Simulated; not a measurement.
# SnH− (triplet): inputs that go wrong

2 inputs are run for SnH− (triplet) as typed; the log has to tell whether the result can be used and what must change.

The runs use an electronic-structure code, Gaussian basis; the settings change from run to run.

11 further runs of the same task are left out: 4 that didn't finish, 7 set aside as unsound or not needed. Runs told in other sessions of the task aren't counted.

## 1. What is computed

The geometry is a PBE0/def2-TZVPD stationary point (not a proven minimum) of the parent state, kept for this charge and spin. No spin-orbit coupling is included. Elements past krypton take def2 core potentials.

2 atoms, charge -1, spin multiplicity 3.

Atoms are counted from 1 here; the program's logs count them from 0.

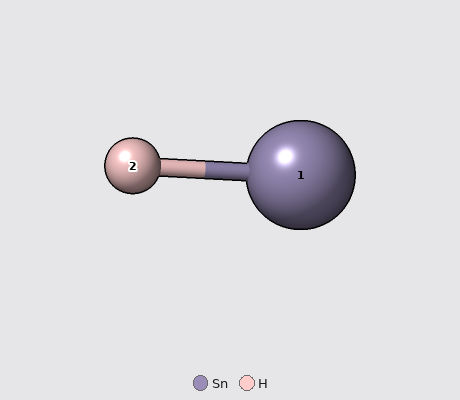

The structure; tin purple, hydrogen pink; atoms are numbered from 1 in the order of the file.

## 2. Input 1

File in.yaml:

```yaml
crystal:
  periodic: [false, false, false]
  atoms:
    - {symbol: Sn, position_ang: [0.000000, 0.000000, 0.000000]}
    - {symbol: H, position_ang: [0.000000, 0.000000, 1.806000]}
basis:
  gaussian: {orbitals: def2-SVPD}
total_charge: -1
magnetization: {spin_polarized: false, initial_magnetization: 2}
correlation: {active_space: {window: {electrons: 4, orbitals: 4}, states: [{multiplicity: 3, weights: [1, 1]}], root: 5}}
```

Launch:

```bash
> dft run in.yaml --threads 1 --pin off --events-out ev --progress --plain --max-ram 2393MiB
```

Standard output:

```text
Error: the active space averages no state 5, counted from zero
```

Run time: 0.03 s. Hardware: 1 thread of Arm Neoverse V1, shared host.

What is wrong: The run was refused. The root asked for lies beyond the states averaged. Cure: average more states or name a lower root.

## 3. Input 2

File in.yaml:

```yaml
crystal:
  periodic: [false, false, false]
  atoms:
    - {symbol: Sn, position_ang: [0.000000, 0.000000, 0.000000]}
    - {symbol: H, position_ang: [0.000000, 0.000000, 1.806000]}
basis:
  gaussian: {orbitals: def2-SVPD}
total_charge: -1
magnetization: {spin_polarized: false, initial_magnetization: 2}
correlation: {active_space: {window: {electrons: 4, orbitals: 4}, states: [{multiplicity: 3, irrep: 12, weights: [1]}]}}
```

The command is unchanged.

Standard output:

```text
Functional definition: HF
  name "HF"
  cite "Fock, Z. Phys. 61, 126 (1930) doi:10.1007/BF01340294"
  parent pbe
  exchange = exact_x
  correlation = 0
843 factors; integrals over basis functions are off by at most 1.6e-7 eV
mean field evaluation 1: about -5820.5842 eV, gradient 8.5e0 eV
mean field evaluation 2: about -5820.5911 eV, gradient 8.5e0 eV
mean field evaluation 4: about -5821.0087 eV, gradient 7.2e-1 eV
mean field evaluation 8: about -5821.0153 eV, gradient 1.6e-1 eV
mean field -5821.01560100 eV, -213.9183777107 hartree, gradient 2.6e-6 eV, S^2 2.000000; 0 other end points of the search recorded, 0 dependent functions left out
reference -5821.01560100 eV, -213.9183777107 hartree; 13, 11 occupied and 27, 29 virtual orbitals, 843 factors
Error: the irrep 12 is not accepted for these orbitals, which take A1, B1, B2, A2, or 1 to 4
```

Wall time 0.72 s (1 thread of Arm Neoverse V1, shared host).

**Diagnosis.** The run stopped with an error. The symmetry label isn't among those of the (sub)group in which the program labels its orbitals. To mend it, name an irrep that the log lists.

## 4. How the runs ended

```csv
input,level,ended,cause,time
1,"CASSCF(4,4)/def2-SVPD",refused,the root asked for lies beyond the states averaged,0.03 s
2,"CASSCF(4,4)/def2-SVPD",stopped by an error,the symmetry label isn't among those of the (sub)group in which the program labels its orbitals,0.72 s
```

1 refused, 1 stopped by an error.
